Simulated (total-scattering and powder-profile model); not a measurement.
# CO₂: the same powder, randomly packed and textured

CO₂ (space group Cmce, No. 64); a = 5.272 Å, b = 4.775 Å and c = 6.587 Å (computed by DFT). The lines were simulated for Cu Kα₁ and Kα₂ radiation, once for crystallites that point in all directions alike and once for a sample with a preferred orientation. Lines that stand closer than their width are drawn as one, and each pattern is scaled to its own strongest.

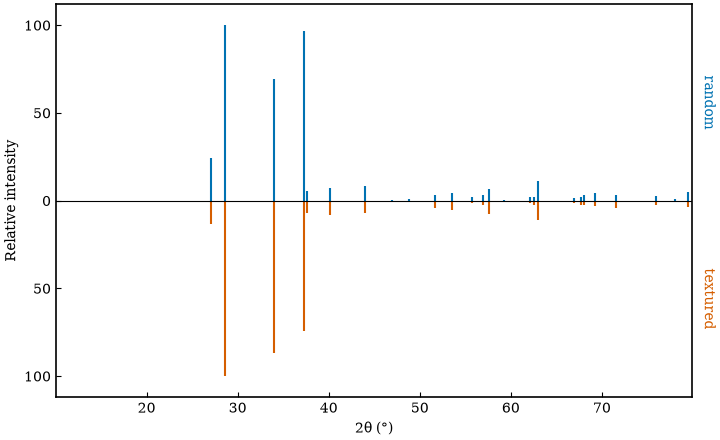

The clearest sign is the peak at 37.3°, (112): 97 % of the strongest in the random powder, 74 % in the textured one. The texture follows the March–Dollase function with parameter 1.2, over 1: crystallites lie mostly with (001) planes standing on the sample's surface, as needles do, and reflections of planes near to (001) lose. All lines stay in place. Only the intensities mislead, for instance when they are used to find atomic positions or phase fractions. Whether CO₂ takes this structure at room conditions isn't tested here.
